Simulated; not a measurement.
**Run report: CoO, single-point calculation**

- system: CoO (P6₃mc, 4 atoms in the cell)
- method: DFT, PBE, plane waves, PAW, spin-polarised

The structure derives from a Materials Project entry. Some settings of this run were made unusual or wrong on purpose. Figures and captions count atoms from 1; the log counts them from 0 in places.

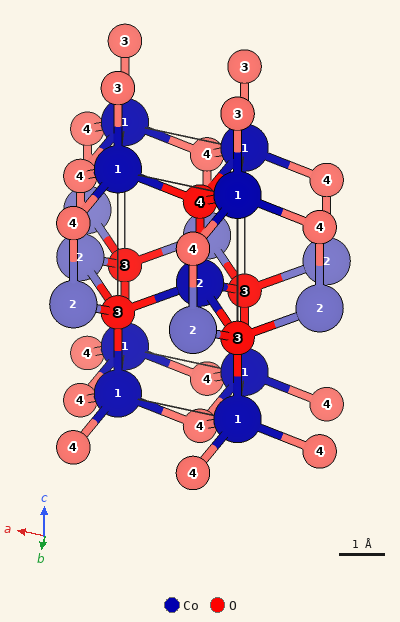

*The structure (ball-and-stick view of the cell of the calculation, seen at an oblique angle; neighbours outside the cell are drawn fainter; atoms are numbered from 1 in the order of the input).*

Near neighbours in the crystal (not all of them lie inside the picture): Co has 4 O at 1.95 to 2.01 Å; O has 4 Co at 1.95 to 2.01 Å.

**Input**
```yaml
crystal:
  lattice:
    - [3.2307340858, 0.0, 0.0]
    - [-1.6153670429, 2.7978977912, 0.0]
    - [0.0, 0.0, 5.3942721042]
  atoms:
    - { symbol: Co, position: [0.0, 0.0, 0.0066338896], spin: -2.32 }
    - { symbol: Co, position: [0.3333333333, 0.6666666667, 0.5066528504], spin: 2.32 }
    - { symbol: O, position: [0.0, 0.0, 0.3683848337], spin: 0.17 }
    - { symbol: O, position: [0.3333333333, 0.6666666667, 0.8683294263], spin: -0.17 }
basis:
  ecutwfc: "50 eV"
kpoints:
  mp_grid: { grid: [12, 12, 8] }
hamiltonian:
  xc: pbe
scf:
  occupations: { method: gaussian, width: 0.01 }
  max_iter: 80
output:
  forces: true
  eigenvalues: true
  stress: true
magnetization:
  spin_polarized: true
```

Run as:
```bash
dft run input.yaml --threads 1 --pin off --max-ram 2560MiB --backend cpu --events-out ev --progress --plain --runs-dir out
```

**Log**
```
Warning: basis.ecutwfc = 50 eV is below the records' recommended 420 eV, and the density's cutoff is lower with it unless basis.ecutrho_ratio is high enough to keep the records' density cutoff: compare with a run at a higher cutoff
Engine: dft, x86_64-unknown-linux-gnu
Pseudopotentials: kind: paw
Pseudopotential: Co, paw, valence charge 17, recommended cutoff 420 eV (normal), Co.paw
Pseudopotential: O, paw, valence charge 6, recommended cutoff 420 eV (normal), O.paw
Functional definition: PBE
  parameter kappa = 0.804
  parameter beta = 0.06672455060314922
  exchange = pbe_x(kappa = kappa, mu = beta*pi^2/3)
  correlation = pbe_c(beta = beta)
Crystal: 4 atoms, lattice volume = 48.760 Å³
Basis set: ecut = 50 eV, 37 PW (Γ), exchange–correlation on 16×16×30 points (8 copies of the dense FFT grid, shifted against one another)
Bands: 30, of which v1, the nominal top of the filled ones, is band 23 counted from 1 (22 counted from 0)
Symmetry: 6 space group operations
Space group: P3m1 (ITA 156), of the structure as read, at distance tolerance 3.7e-5 Å
Magnetic group: BNS 156.49 (UNI 1279), of the structure as read, at distance tolerance 3.7e-5 Å
k-points: 131 of 1152 (time reversal used)
Non-local potential: Co, projectors of the file, l = 0: 3, l = 1: 2, l = 2: 3, l = 3: 1
Non-local potential: O, projectors of the file, l = 0: 2, l = 1: 2, l = 2: 1
PAW form: soft (Blöchl's): semilocal exchange-correlation on the pseudo side does not see the compensation charge
PAW one-centre angular grid: Co, 590 points (default); XC on 64 Gauss nodes
PAW one-centre angular grid: O, 110 points (default); XC on 64 Gauss nodes
Initial density: superposition of atomic densities (chi_scale 0.1, normalization cell, long waves kept (reshape's long-wave potential 0.00 eV rms))
Starting moments: Σ|m| = 4.98 μB on 4 of 4 sites
Starting magnetic order: compensated ferrimagnet; no operation exchanges its spin sublattices
Initial wavefunctions: pseudopotential atomic-orbital guess
Functional: x = pbe(κ = 0.804, μ = 0.2195149727645171), c = pbe(β = 0.06672455060314922)
SCF iter   1: F=—  HF=-10008.194844 eV  |F-HF|=—  |Δ(HF+E_count)|=         —  Δρ=1.38e0 (↑1.38e0 ↓1.38e0)  dr2=2.39e3  dr2_m=1.84e1  M=-0.004 μB ∫|m|=0.119 μB  β_m=0.30  ethr=3.10e-3  ⟨swp⟩=1.0  Hψ=10206  notcnv=0
Mixer restart at iter 1: flushing history
preconditioner: auto → Resta (q_TF=auto, 2.702 Å⁻¹)  ε∞=3.5  [insulator: Δε(μ)=0.019 eV  Ē_g=21.865 eV  σ=0.010 eV  W_gap=0.68  n_scr=22 (ndim 8)  ℏωp=34.5 eV  f_vac=0.334  D(μ)=0.70/eV (n_scr^D=2)  ε∞_Penn≈3.5  vacuum switching on, ρ_ref=3.5e-2 e/Å³]
spin=Collinear: Resta preconditioning applied to the charge; magnetization (m = ρ↑ − ρ↓) channel mixes plain (no charge-response kernel on spin).
SCF iter   2: F=—  HF=-9258.109410 eV  |F-HF|=—  |Δ(HF+E_count)|=    7.50e2  Δρ=1.05e0 (↑1.05e0 ↓1.05e0)  dr2=1.45e3  dr2_m=9.02e0  M=-0.075 μB ∫|m|=0.172 μB  β_m=0.65  ethr=3.10e-3  ⟨swp⟩=1.6  Hψ=13595  notcnv=0  defer=253
SCF iter   3: F=—  HF=-8040.421248 eV  |F-HF|=—  |Δ(HF+E_count)|=    1.22e3  Δρ=9.03e-2 (↑9.03e-2 ↓8.99e-2)  dr2=1.90e1  dr2_m=1.23e-1  M=-0.055 μB ∫|m|=0.176 μB  β_m=0.82  ethr=3.10e-3  ⟨swp⟩=2.4  Hψ=18239  notcnv=0  defer=302
SCF iter   4: F=—  HF=-8033.819337 eV  |F-HF|=—  |Δ(HF+E_count)|=    6.60e0  Δρ=2.10e-2 (↑2.10e-2 ↓2.07e-2)  dr2=1.18e0  dr2_m=1.71e-3  M=-0.009 μB ∫|m|=0.123 μB  β_m=0.87  ethr=3.10e-3  ⟨swp⟩=1.7  Hψ=11493  notcnv=0  defer=249
SCF iter   5: F=—  HF=-8033.616549 eV  |F-HF|=—  |Δ(HF+E_count)|=   2.03e-1  Δρ=4.64e-3 (↑4.63e-3 ↓4.64e-3)  dr2=7.21e-2  dr2_m=2.28e-5  M=-0.009 μB ∫|m|=0.114 μB  β_m=0.87  ethr=2.56e-3  ⟨swp⟩=1.5  Hψ=10139  notcnv=0  defer=245
SCF iter   6: F=—  HF=-8033.603702 eV  |F-HF|=—  |Δ(HF+E_count)|=   1.28e-2  Δρ=1.43e-3 (↑1.40e-3 ↓1.43e-3)  dr2=1.05e-2  dr2_m=7.62e-6  M=-0.011 μB ∫|m|=0.115 μB  β_m=0.83  ethr=1.57e-4  ⟨swp⟩=2.0  Hψ=10972  notcnv=0  defer=468
SCF iter   7: F=—  HF=-8033.601604 eV  |F-HF|=—  |Δ(HF+E_count)|=   2.10e-3  Δρ=4.20e-4 (↑4.08e-4 ↓4.20e-4)  dr2=3.31e-4  dr2_m=2.23e-6  M=-0.014 μB ∫|m|=0.116 μB  β_m=0.91  ethr=2.29e-5  ⟨swp⟩=2.0  Hψ=11124  notcnv=0  defer=508
SCF iter   8: F=—  HF=-8033.601491 eV  |F-HF|=—  |Δ(HF+E_count)|=   1.12e-4  Δρ=6.95e-5 (↑6.81e-5 ↓6.95e-5)  dr2=9.04e-6  dr2_m=2.84e-8  M=-0.015 μB ∫|m|=0.116 μB  β_m=0.95  ethr=7.19e-7  ⟨swp⟩=1.9  Hψ=9447  notcnv=0  defer=516
SCF iter   9: F=—  HF=-8034.215992 eV  |F-HF|=—  |Δ(HF+E_count)|=   6.15e-1  Δρ=4.65e-3 (↑4.65e-3 ↓3.55e-3)  dr2=7.19e-2  dr2_m=7.60e-4  M=-0.006 μB ∫|m|=0.024 μB  β_m=0.95  ethr=1.97e-8  ⟨swp⟩=5.4  Hψ=26693  notcnv=0  defer=519
SCF iter  10: F=—  HF=-8034.215735 eV  |F-HF|=—  |Δ(HF+E_count)|=   2.57e-4  Δρ=4.62e-3 (↑4.62e-3 ↓3.53e-3)  dr2=7.10e-2  dr2_m=7.52e-4  M=-0.007 μB ∫|m|=0.024 μB  β_m=0.59  ethr=1.97e-8  ⟨swp⟩=1.1  Hψ=8931  notcnv=0  defer=340
SCF iter  11: F=—  HF=-8034.216121 eV  |F-HF|=—  |Δ(HF+E_count)|=   3.86e-4  Δρ=4.67e-3 (↑4.67e-3 ↓3.57e-3)  dr2=7.24e-2  dr2_m=7.71e-4  M=-0.006 μB ∫|m|=0.024 μB  β_m=0.34  ethr=1.97e-8  ⟨swp⟩=2.0  Hψ=8989  notcnv=0  defer=340
SCF iter  12: F=—  HF=-8034.210911 eV  |F-HF|=—  |Δ(HF+E_count)|=   5.21e-3  Δρ=4.03e-3 (↑4.03e-3 ↓3.07e-3)  dr2=5.36e-2  dr2_m=5.78e-4  M=-0.010 μB ∫|m|=0.022 μB  β_m=0.21  ethr=1.97e-8  ⟨swp⟩=3.1  Hψ=16623  notcnv=0  defer=382
SCF iter  13: F=—  HF=-8034.204720 eV  |F-HF|=—  |Δ(HF+E_count)|=   6.19e-3  Δρ=3.11e-3 (↑3.11e-3 ↓2.35e-3)  dr2=3.13e-2  dr2_m=3.55e-4  M=-0.013 μB ∫|m|=0.019 μB  β_m=0.16  ethr=1.97e-8  ⟨swp⟩=3.5  Hψ=17899  notcnv=0  defer=506
SCF iter  14: F=—  HF=-8034.205854 eV  |F-HF|=—  |Δ(HF+E_count)|=   1.13e-3  Δρ=3.29e-3 (↑3.29e-3 ↓2.50e-3)  dr2=3.54e-2  dr2_m=3.95e-4  M=-0.012 μB ∫|m|=0.020 μB  β_m=0.11  ethr=1.97e-8  ⟨swp⟩=2.7  Hψ=13013  notcnv=0  defer=497
SCF iter  15: F=—  HF=-8034.204056 eV  |F-HF|=—  |Δ(HF+E_count)|=   1.80e-3  Δρ=2.97e-3 (↑2.97e-3 ↓2.26e-3)  dr2=2.89e-2  dr2_m=3.24e-4  M=-0.013 μB ∫|m|=0.019 μB  β_m=0.08  ethr=1.97e-8  ⟨swp⟩=2.9  Hψ=14234  notcnv=0  defer=504
SCF iter  16: F=—  HF=-8034.208411 eV  |F-HF|=—  |Δ(HF+E_count)|=   4.36e-3  Δρ=3.68e-3 (↑3.68e-3 ↓2.80e-3)  dr2=4.45e-2  dr2_m=4.87e-4  M=-0.010 μB ∫|m|=0.021 μB  β_m=0.01  ethr=1.97e-8  ⟨swp⟩=3.2  Hψ=16860  notcnv=0  defer=456
SCF iter  17: F=—  HF=-8034.203149 eV  |F-HF|=—  |Δ(HF+E_count)|=   5.26e-3  Δρ=3.02e-3 (↑3.02e-3 ↓2.31e-3)  dr2=2.53e-2  dr2_m=4.30e-4  M=-0.011 μB ∫|m|=0.021 μB  β_m=0.03  ethr=1.97e-8  ⟨swp⟩=3.5  Hψ=17827  notcnv=0  defer=503
SCF iter  18: F=—  HF=-8034.196698 eV  |F-HF|=—  |Δ(HF+E_count)|=   6.45e-3  Δρ=1.32e-3 (↑1.32e-3 ↓1.21e-3)  dr2=2.96e-3  dr2_m=1.61e-4  M=-0.015 μB ∫|m|=0.017 μB  β_m=0.06  ethr=1.97e-8  ⟨swp⟩=3.8  Hψ=19244  notcnv=0  defer=514
SCF iter  19: F=—  HF=-8034.196084 eV  |F-HF|=—  |Δ(HF+E_count)|=   6.14e-4  Δρ=3.14e-4 (↑2.67e-4 ↓3.14e-4)  dr2=1.21e-4  dr2_m=1.71e-5  M=-0.018 μB ∫|m|=0.018 μB  β_m=0.53  ethr=1.97e-8  ⟨swp⟩=3.4  Hψ=17754  notcnv=0  defer=510
SCF iter  20: F=—  HF=-8034.196074 eV  |F-HF|=—  |Δ(HF+E_count)|=   1.08e-5  Δρ=2.03e-4 (↑1.67e-4 ↓2.03e-4)  dr2=3.88e-5  dr2_m=8.03e-6  M=-0.014 μB ∫|m|=0.014 μB  β_m=0.77  ethr=1.97e-8  ⟨swp⟩=2.0  Hψ=10853  notcnv=0  defer=504
SCF iter  21: F=—  HF=-8034.196073 eV  |F-HF|=—  |Δ(HF+E_count)|=   6.31e-7  Δρ=7.20e-5 (↑6.10e-5 ↓7.20e-5)  dr2=2.18e-6  dr2_m=1.62e-6  M=-0.008 μB ∫|m|=0.008 μB  β_m=0.88  ethr=1.97e-8  ⟨swp⟩=2.0  Hψ=10406  notcnv=0  defer=504
SCF iter  22: F=—  HF=-8034.196077 eV  |F-HF|=—  |Δ(HF+E_count)|=   4.02e-6  Δρ=2.54e-5 (↑2.50e-5 ↓2.54e-5)  dr2=5.98e-9  dr2_m=2.82e-7  M=-0.003 μB ∫|m|=0.003 μB  β_m=0.94  ethr=4.74e-9  ⟨swp⟩=2.0  Hψ=9778  notcnv=0  defer=505
SCF iter  23: F=—  HF=-8034.196078 eV  |F-HF|=—  |Δ(HF+E_count)|=   1.22e-6  Δρ=5.00e-6 (↑5.00e-6 ↓4.14e-6)  dr2=7.43e-9  dr2_m=8.39e-9  M=-0.001 μB ∫|m|=0.001 μB  β_m=0.97  ethr=1.30e-11  ⟨swp⟩=3.6  Hψ=16176  notcnv=0  defer=505
SCF iter  24: F=—  HF=-8034.196078 eV  |F-HF|=—  |Δ(HF+E_count)|=   3.42e-8  Δρ=5.85e-7 (↑5.85e-7 ↓5.09e-7)  dr2=1.79e-10  dr2_m=9.63e-11  M=-0.000 μB ∫|m|=0.000 μB  β_m=0.99  ethr=1.30e-11  ⟨swp⟩=2.7  Hψ=11447  notcnv=0  defer=505
SCF iter  25: F=-8034.196078 eV  HF=-8034.196078 eV  |F-HF|=1.82e-12  |Δ(HF+E_count)|=  3.38e-10  Δρ=3.68e-8 (↑3.68e-8 ↓3.42e-8)  dr2=2.43e-12  dr2_m=1.02e-13  M=-0.000 μB ∫|m|=0.000 μB  ethr=1.00e-12  ⟨swp⟩=3.2  Hψ=22706  notcnv=0
SCF 1 converged in 25 iterations: F = -8034.196078 eV  dr2 = 2.43e-12
  greatest PAW one-centre occupation: 1.765 electrons in one spin orbital (limit 2), on the Co atom at site 1 (counted from 0), in its partial waves of l = 1
WARN: the starting moments were not kept: the SCF closed with an absolute magnetisation of 2.0e-6 μB, where they sum to 4.98 μB in size (4 sites). That is at most 0.1 of that sum. Measured as dr2_m measures the in/out step, that magnetisation stands 2.8e-13 eV from none, at or under the dr2_threshold of 1.0e-7 eV: it is no larger than a step whose dr2_m would equal this threshold. The system may hold no moment; this SCF shows only that its start led to no more than that. To try another start: raise the starting moments (crystal.atoms[].spin, magnetization.per_species, magnetization.initial_magnetization, or on a non-collinear deck that types none of these the spinor_matrix: blocks that start its atoms; where the total moment is fixed, keep their sum and leave initial_magnetization as it is; typed ones take the place of any that the run laid by itself, positive ones on a crystal's lanthanoids without a Hubbard term where scf.initial_density.shell_occupations: [] is typed) or, if the notice of its spin-set hold's release reads "site moments contracting" or "site moments show no strong build", lengthen the hold (scf.mixing.spin_hold: { on: { confirm: 4 } }). Each may lead to a state that holds a moment. A second SCF, from the converged charge density, with the starting moments and any scf.initial_density.shell_occupations laid on it anew, would have followed, and was not run: the deck does not ask for one (magnetization.retry_lost_moments is false, the default). To let it run, set magnetization.retry_lost_moments: true and run the deck again, where that key's refused combinations let it; where memory then withholds it, that run's warning says so.
SCF converged after 25 iterations
Magnetization: -0.0000 μB (23.0000 up, 23.0000 down)
Absolute magnetization: 0.0000 μB (∫|ρ↑−ρ↓|, with the PAW one-centre terms)
Spin contamination: 0.0000 ħ² per cell (⟨S²⟩ above its minimum at these occupations)
Per-site moments (μB) at R_I (Å): [(-3.255963346444625e-8, 0.8049454984009905), (-3.329501832062377e-8, 0.8047800189494768), (-6.384039554162923e-8, 0.8049454984009905), (-6.373706753225045e-8, 0.8047800189494768)]
Free energy (F): -8034.196078 eV
Harris-Foulkes:  -8034.196078 eV  (|F-HF|=1.82e-12)
Internal energy: -8034.195928 eV  (E = F + TS)
E sigma→0 (E₀):  -8034.196003 eV
Entropy (-TS):   -0.000150 eV (-0.038 meV/atom)
Fermi energy:    35.558040 eV
--- Per-component energies (eV) ---
  E_band       = -348.973117
  E_kinetic    = 1213.190722
  E_local      = -1020.142189  (includes V_loc(G=0)·N_el)
  E_nonlocal   = -65.284839
  E_hartree    = 145.503584
  E_xc         = -574.586374
  E_vxc        = -746.152062  (∫ρ·V_xc dr)
  E_paw        = -2561.731503  (= ΣΔE_a)
  E_vpaw       = -20.710577  (= ΣTr[D̂ρ^β])
  E_aug_tail   = -0.881347  (compensation charges beyond the density's cutoff)
  E_ewald      = -5170.263983
  E_smearing   = -0.000150  (= −TS)
  E_closure    = 0.000000  (closes the sum)
  Σ components = -8034.196078   (vs F -8034.196078, Δ=0.00e0)
--- Forces (eV/Å), atoms counted from 1 ---
  atom   1  Co    -0.00000000    -0.00000000    -8.99185854
  atom   2  Co    -0.00000000    -0.00000000    -9.06286645
  atom   3  O      0.00000000     0.00000000     8.98001476
  atom   4  O      0.00000000     0.00000000     9.07564486
  max |Σ_I F_I| component: 9.35e-4 eV/Å
--- Stress (GPa, compression-positive) ---
    -5678.383023      -0.000000      -0.000000
       -0.000000   -5678.383023      -0.000000
       -0.000000      -0.000000   -5445.972854
  P = ⅓ Tr σ = -5600.9130 GPa (-56009.130 kbar)
--- Band table (eV; the first three rows and the last of 262) ---
  k-point 0 ↑: bands = ["-114.6225", "-103.7447", "-65.2548", "-35.8942", "-35.7167", "-35.7167", "-30.0204", "-30.0204", "-9.6117", "-8.9980", "12.9368", "18.6813", "18.6813", "20.2758", "21.5962", "21.5962", "26.0690", "28.9846", "28.9846", "29.0651", "29.0651", "30.5380", "36.9878", "36.9878", "37.3640", "40.1006", "42.9086", "44.0641", "44.0641", "45.5191"]
  k-point 1 ↑: bands = ["-110.4588", "-103.8297", "-55.6888", "-35.8762", "-35.7065", "-35.7065", "-29.9957", "-29.9957", "-9.1077", "-8.9549", "14.4170", "18.6431", "18.6431", "20.2462", "21.6360", "21.6360", "28.9808", "28.9808", "29.1249", "29.1249", "30.6791", "31.1878", "37.0087", "37.0087", "37.4632", "40.2017", "44.2729", "44.2729", "45.0291", "45.0291"]
  k-point 2 ↑: bands = ["-110.4730", "-104.0865", "-55.8224", "-35.8227", "-35.6760", "-35.6760", "-29.9211", "-29.9211", "-9.1093", "-8.8261", "14.1578", "18.5341", "18.5341", "20.1699", "21.7535", "21.7535", "28.9665", "28.9665", "29.2981", "29.2981", "31.0846", "31.6021", "36.8393", "37.0919", "37.0919", "40.4958", "43.9968", "43.9968", "44.3461", "44.8789"]
  k-point 130 ↓: bands = ["-112.9191", "-112.9147", "-53.7293", "-53.7270", "-50.4698", "-50.4622", "-36.3838", "-36.3787", "-9.0216", "-9.0190", "15.4394", "15.4450", "16.0440", "16.0477", "16.7198", "16.7212", "26.0148", "26.0177", "29.5350", "29.5351", "32.0700", "32.0713", "33.0839", "33.0898", "35.8554", "35.8577", "40.1540", "40.1563", "44.0567", "44.0570"]
```

**What the run reported**

```tsv
quantity	value
outcome	converged
space group (tolerance 0.01 Å)	P6₃mc (186)
electrons treated	46
free energy	−8034.1961 eV
Fermi energy	35.558 eV
gap on the k-point mesh	none (metallic)
net moment of the cell	0.00 μB
integrated absolute moment	0.00 μB
pressure	−5600.91 GPa
largest force (length of the vector)	9.076 eV/Å
hardware	1 thread of Intel Xeon @ 2.70GHz, 189 GiB of memory available, shared host
wall time	33 s
peak memory	0.37 GiB
```

**What went wrong**

A setting was made wrong on purpose: a cutoff far too low (`basis.ecutwfc`). The plane-wave basis is far from complete, so energies, forces and above all the stress are wrong. The run converged all the same; its numbers are those of the faulty input and shouldn't be used. Warnings of the run: the cutoff is below the recommended one; some starting moments were not kept.
